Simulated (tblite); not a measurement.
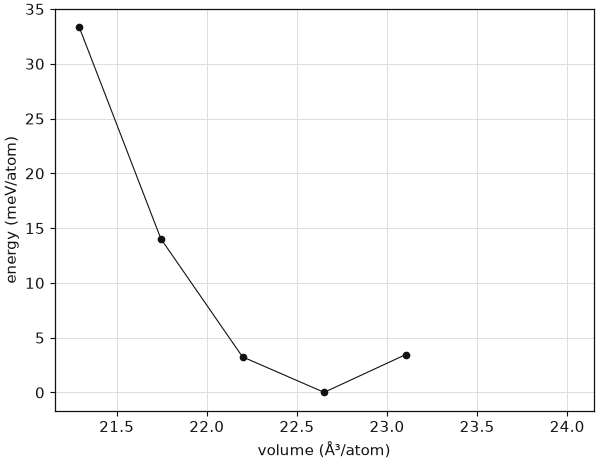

The picture above shows the energy against volume for TePt, space group R-3m (No. 166).

Cell as given: a = 7.043 Å, b = 7.043 Å, c = 7.043 Å, α = 32.68°, β = 32.68°, γ = 32.68°; 4 atoms.

Computed with tblite 0.8.0: tight-binding or semiempirical theory, no spin polarisation; energies at scaled volumes of the given cell, shape and fractions fixed, counted from the fit's minimum, third-order Birch-Murnaghan fit. Level: GFN1-xTB.

```json
{"setting": "k mesh", "value": "1×1×1"}
{"setting": "occupations", "value": "Fermi–Dirac"}
{"setting": "smearing width", "value": "0.05 eV"}
{"setting": "potentials", "value": "the method's own minimal valence basis"}
{"setting": "program settings", "value": "supercell 3,3,3"}
```

The points at volume 23.56 Å³/atom and 24.01 Å³/atom are left out of the plot. What values does the calculation give there?

```tsv
volume (Å³/atom)	energy (meV/atom)
23.56	12.81
24.01	27.48
```

Limits of the calculation: gamma point supercell; spin-orbit coupling left out, heavy elements; shape and atomic fractions are frozen while scaling, which makes layered, chain and framework solids too stiff.

Time and hardware: 8 timed runs behind this took 12 to 86 s of wall time each (median 12 s), on one thread of Arm Neoverse V1. The hosts were shared, so the times are rough.
